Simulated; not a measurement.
# AlH₅SeSi: a spread of methods and bases

Aim: run AlH₅SeSi under a spread of inputs, and see what each costs and gives.

Computed with an electronic-structure code, Gaussian basis. Level: the settings change from run to run.

## Step 1: The molecule

The structure was relaxed beforehand with PBE0-D4 in a triple-zeta def2 set.

SMILES `[AlH2][Se][SiH3]`, 8 atoms, charge 0, spin multiplicity 1.

Atoms are counted from 1 here; the program's logs count them from 0.

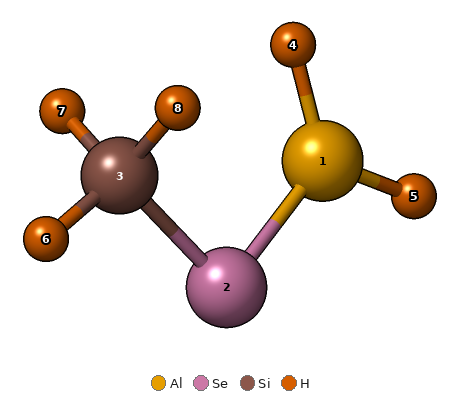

The geometry (aluminium amber, selenium pink, silicon brown, hydrogen orange); atoms are numbered from 1 in the order of the file.

## Step 2: wB97M-V/cc-pVDZ

Set apart from the defaults: atoms shaken by 0.08 Å, the search for lower states set to off.

Input file in.yaml:

```yaml
crystal:
  periodic: [false, false, false]
  atoms:
    - {symbol: Al, position_ang: [-0.293861, 1.115690, -1.551410]}
    - {symbol: Se, position_ang: [1.022009, -0.614272, -1.170986]}
    - {symbol: Si, position_ang: [0.243627, -1.089787, 1.073015]}
    - {symbol: H, position_ang: [-1.255008, 1.860639, -0.212072]}
    - {symbol: H, position_ang: [-0.391653, 1.971022, -2.831441]}
    - {symbol: H, position_ang: [1.122538, -2.141838, 1.553482]}
    - {symbol: H, position_ang: [-1.317495, -1.249796, 1.300025]}
    - {symbol: H, position_ang: [0.881860, 0.136497, 1.832601]}
basis:
  gaussian: {orbitals: cc-pVDZ}
hamiltonian: {xc: {name: wB97M-V}}
scf: {lower_state_search: off}
output: {forces: true}
```

Started as:

```
dft run in.yaml --threads 2 --pin off --events-out ev --progress --plain --max-ram 4352MiB
```

Log (excerpt; [...] marks lines left out):

```text
Functional definition: wB97M-V
  name "wB97M-V"
  cite "Mardirossian & Head-Gordon, J. Chem. Phys. 144, 214110 (2016) doi:10.1063/1.4952647"
  cite "Becke, J. Chem. Phys. 107, 8554 (1997) doi:10.1063/1.475007"
  cite "Vydrov & Van Voorhis, J. Chem. Phys. 133, 244103 (2010) doi:10.1063/1.3521275"
  # Of w^i u^j: cxij and so on, Table III.
[...]
  gx(w, u) = 1 - cx + cx01*u + cx10*w
  gss(w, u) = css00 + css04*u^4 + css10*w + css20*w^2 + css43*w^4*u^3
  gos(w, u) = cos00 + cos10*w + (cos20 + cos21*u)*w^2 + (cos60 + cos61*u)*w^6
[...]
      + integral(e_c_pw_mod_opposite_spin*gos(b97_w_opposite, b97_u_opposite)) + vv10(b, c)
[...]
903 factors; integrals over basis functions are off by at most 1.2e-3 eV
297 factors; integrals over basis functions are off by at most 9.3e-6 eV
[...]
mean field -79899.96502404 eV, -2936.2695564921 hartree, gradient 4.1e-6 eV, S^2 0.000000; 0 other end points of the search recorded, 0 dependent functions left out
[...]
reference -79899.96507633 eV, -2936.2695584137 hartree; 33, 33 occupied and 55, 55 virtual orbitals, 903 factors
Total energy: -79899.96507633 eV, -2936.2695584137 hartree
Atom 0 at    -0.293861     1.115690    -1.551410 Å, force    -1.998158     2.202872     1.790225 eV/Å
Atom 1 at     1.022009    -0.614272    -1.170986 Å, force     0.293882    -1.716318     1.018069 eV/Å
Atom 2 at     0.243627    -1.089787     1.073015 Å, force     0.046478     2.255412    -0.101040 eV/Å
Atom 3 at    -1.255008     1.860639    -0.212072 Å, force     0.956830    -1.014246    -1.246781 eV/Å
Atom 4 at    -0.391653     1.971022    -2.831441 Å, force     0.149161     0.009574    -0.640236 eV/Å
Atom 5 at     1.122538    -2.141838     1.553482 Å, force    -0.008871    -0.923744     0.014269 eV/Å
Atom 6 at    -1.317495    -1.249796     1.300025 Å, force     1.561885     0.053970    -0.353280 eV/Å
Atom 7 at     0.881860     0.136497     1.832601 Å, force    -1.001208    -0.867519    -0.481225 eV/Å
Dipole moment:    -0.077121    -0.248306     0.142287 e Å
Checks for a lower state left out: stability, starts, cluster_reference, orbital_swaps, neighbouring_geometries, increment
```

It took 7.5 s on 2 threads of Arm Neoverse V1, shared host.

Largest force 3.471 eV/Å, dipole 1.42 D.

## Step 3: B3LYP/aug-pcseg-2

Set apart from the defaults: charge -1, multiplicity 2, D3(BJ) with three-body dispersion.

Input file in.yaml:

```yaml
crystal:
  periodic: [false, false, false]
  atoms:
    - {symbol: Al, position_ang: [-0.404165, 1.180949, -1.445002]}
    - {symbol: Se, position_ang: [0.886352, -0.715571, -1.166593]}
    - {symbol: Si, position_ang: [0.382171, -0.968490, 1.046922]}
    - {symbol: H, position_ang: [-1.197913, 1.737832, -0.194172]}
    - {symbol: H, position_ang: [-0.434569, 1.838047, -2.880470]}
    - {symbol: H, position_ang: [1.113971, -2.172952, 1.510272]}
    - {symbol: H, position_ang: [-1.075254, -1.168416, 1.241351]}
    - {symbol: H, position_ang: [0.821606, 0.211602, 1.831892]}
basis:
  gaussian: {orbitals: aug-pcseg-2}
total_charge: -1
magnetization: {spin_polarized: true, initial_magnetization: 1}
hamiltonian: {xc: {name: B3LYP}, dispersion: d3bjatm}
output: {forces: true}
```

Same command.

Log (excerpt; [...] marks lines left out):

```text
Functional definition: B3LYP
  name "B3LYP"
  cite "Stephens, Devlin, Chabalowski & Frisch, J. Phys. Chem. 98, 11623 (1994) doi:10.1021/j100096a001"
  cite "Becke, Phys. Rev. A 38, 3098 (1988) doi:10.1103/PhysRevA.38.3098"
  cite "Lee, Yang & Parr, Phys. Rev. B 37, 785 (1988) doi:10.1103/PhysRevB.37.785"
  cite "Vosko, Wilk & Nusair, Can. J. Phys. 58, 1200 (1980) doi:10.1139/p80-159"
[...]
1443 factors; their error is unknown
[...]
mean field -79911.70566861 eV, -2936.7010172217 hartree, gradient 1.4e-5 eV, S^2 0.752439; 10 other end points of the search recorded, 0 dependent functions left out
[...]
reference -79911.70598486 eV, -2936.7010288440 hartree; 34, 33 occupied and 240, 241 virtual orbitals, 1443 factors
Total energy: -79912.07425295 eV, -2936.7145624466 hartree
Atom 0 at    -0.404165     1.180949    -1.445002 Å, force    -0.627481     0.943391    -0.184438 eV/Å
Atom 1 at     0.886352    -0.715571    -1.166593 Å, force     0.496060    -0.854806     0.403863 eV/Å
Atom 2 at     0.382171    -0.968490     1.046922 Å, force     0.115553     0.091588    -0.590756 eV/Å
Atom 3 at    -1.197913     1.737832    -0.194172 Å, force     0.005565    -0.042851     0.081601 eV/Å
Atom 4 at    -0.434569     1.838047    -2.880470 Å, force     0.042257    -0.022379    -0.083868 eV/Å
Atom 5 at     1.113971    -2.172952     1.510272 Å, force    -0.024303    -0.028390     0.145673 eV/Å
Atom 6 at    -1.075254    -1.168416     1.241351 Å, force     0.027963    -0.019857     0.124427 eV/Å
Atom 7 at     0.821606     0.211602     1.831892 Å, force    -0.035614    -0.066696     0.103498 eV/Å
Dipole moment:     0.734565    -1.291885     0.654993 e Å
```

Run time: 75 s. Hardware: 2 threads of Arm Neoverse V1, shared host; peak memory 1.5 GiB.

Largest force 1.148 eV/Å, ⟨S²⟩ 0.752.

## Step 4: B2PLYP/def2-SVP

Options: coordinates scaled by 0.96, density fitting with def2-universal-jkfit, a point charge of -1.00 e beside it, high accuracy.

Input file in.yaml:

```yaml
crystal:
  periodic: [false, false, false]
  atoms:
    - {symbol: Al, position_ang: [-0.387998, 1.133711, -1.387202]}
    - {symbol: Se, position_ang: [0.850898, -0.686949, -1.119930]}
    - {symbol: Si, position_ang: [0.366885, -0.929751, 1.005045]}
    - {symbol: H, position_ang: [-1.149997, 1.668319, -0.186405]}
    - {symbol: H, position_ang: [-0.417186, 1.764526, -2.765252]}
    - {symbol: H, position_ang: [1.069412, -2.086034, 1.449861]}
    - {symbol: H, position_ang: [-1.032244, -1.121680, 1.191697]}
    - {symbol: H, position_ang: [0.788742, 0.203138, 1.758616]}
basis:
  gaussian: {orbitals: def2-SVP, fitting: {mean_field: def2-universal-jkfit}, point_charges: [{charge: -1.00, position_ang: [5.255, 0.134, 0.305]}]}
hamiltonian: {xc: {name: B2PLYP}}
accuracy: high
output: {forces: true}
```

Same command.

Log (excerpt; [...] marks lines left out):

```text
Functional definition: B2PLYP
  name "B2PLYP"
  cite "Grimme, J. Chem. Phys. 124, 034108 (2006) doi:10.1063/1.2148954"
  cite "Becke, Phys. Rev. A 38, 3098 (1988) doi:10.1103/PhysRevA.38.3098"
  cite "Lee, Yang & Parr, Phys. Rev. B 37, 785 (1988) doi:10.1103/PhysRevB.37.785"
[...]
612 factors; integrals over basis functions are off by at most 3.7e-1 eV
[...]
mean field -79872.71650526 eV, -2935.2681918966 hartree, gradient 2.8e-8 eV, S^2 0.000000; 0 other end points of the search recorded, 0 dependent functions left out
19 core orbitals not correlated: weight in the atoms' cores, before any rotation towards them, 1.000 or more for the frozen orbitals, at most 0.000 for the correlated occupied ones
reference -79872.71653240 eV, -2935.2681928941 hartree; 14, 14 occupied and 60, 60 virtual orbitals, 612 factors
second order -13.36672422 eV of doubles, -0.00000000 eV of singles
[...]
Total energy: -79876.32554794 eV, -2935.4008217688 hartree
Atom 0 at    -0.387998     1.133711    -1.387202 Å, force     0.047312     0.239037    -0.090423 eV/Å
Atom 1 at     0.850898    -0.686949    -1.119930 Å, force     0.920331    -0.842649    -1.563062 eV/Å
Atom 2 at     0.366885    -0.929751     1.005045 Å, force     0.343404    -0.018886     0.396760 eV/Å
Atom 3 at    -1.149997     1.668319    -0.186405 Å, force    -0.582093     0.426603     0.718077 eV/Å
Atom 4 at    -0.417186     1.764526    -2.765252 Å, force    -0.128093     0.485392    -0.913413 eV/Å
Atom 5 at     1.069412    -2.086034     1.449861 Å, force     0.534479    -1.074041     0.460380 eV/Å
Atom 6 at    -1.032244    -1.121680     1.191697 Å, force    -1.368520    -0.211986     0.244262 eV/Å
Atom 7 at     0.788742     0.203138     1.758616 Å, force     0.282631     0.989942     0.724605 eV/Å
Dipole moment:     0.195145     0.033335     0.159828 e Å
```

Run time: 14 s. Hardware: 2 threads of Arm Neoverse V1, shared host.

Largest force 2.000 eV/Å, dipole 1.22 D.

## Step 5: revPBE/aug-cc-pVTZ

Options: density fitting with cc-pVTZ-jkfit, D3(BJ) dispersion, relativity set to scalar.

Input file in.yaml:

```yaml
crystal:
  periodic: [false, false, false]
  atoms:
    - {symbol: Al, position_ang: [-0.404165, 1.180949, -1.445002]}
    - {symbol: Se, position_ang: [0.886352, -0.715571, -1.166593]}
    - {symbol: Si, position_ang: [0.382171, -0.968490, 1.046922]}
    - {symbol: H, position_ang: [-1.197913, 1.737832, -0.194172]}
    - {symbol: H, position_ang: [-0.434569, 1.838047, -2.880470]}
    - {symbol: H, position_ang: [1.113971, -2.172952, 1.510272]}
    - {symbol: H, position_ang: [-1.075254, -1.168416, 1.241351]}
    - {symbol: H, position_ang: [0.821606, 0.211602, 1.831892]}
basis:
  gaussian: {orbitals: aug-cc-pVTZ, fitting: {mean_field: cc-pVTZ-jkfit}}
hamiltonian: {xc: {name: revPBE}, dispersion: d3bj, pseudopotentials: {relativity: scalar}}
```

Launched as before.

Log:

```text
Functional definition: revPBE
  name "revPBE"
  cite "Zhang & Yang, Phys. Rev. Lett. 80, 890 (1998) doi:10.1103/PhysRevLett.80.890"
  cite "Perdew, Burke & Ernzerhof, Phys. Rev. Lett. 77, 3865 (1996) doi:10.1103/PhysRevLett.77.3865"
  parameter kappa = 1.245
  parameter beta = 0.06672455060314922
  exchange = pbe_x(kappa = kappa, mu = beta*pi^2/3)
  correlation = pbe_c(beta = beta)
599 factors; integrals over basis functions are off by at most 7.4e-1 eV
mean field evaluation 1: about -80521.0994 eV, gradient 2.3e1 eV
mean field evaluation 2: about -80521.9666 eV, gradient 1.8e1 eV
mean field evaluation 4: about -80523.1294 eV, gradient 1.6e0 eV
mean field evaluation 8: about -80523.1329 eV, gradient 4.8e-2 eV
mean field -80523.13295253 eV, -2959.1705554658 hartree, gradient 7.5e-5 eV, S^2 0.000000; 0 other end points of the search recorded, 0 dependent functions left out
reference -80523.13305011 eV, -2959.1705590516 hartree; 33, 33 occupied and 241, 241 virtual orbitals, 599 factors
Total energy: -80523.56222170 eV, -2959.1863308167 hartree
Relativity: scalar
```

It took 6.5 s on 2 threads of Arm Neoverse V1, shared host.

[end of part 1 of 2]
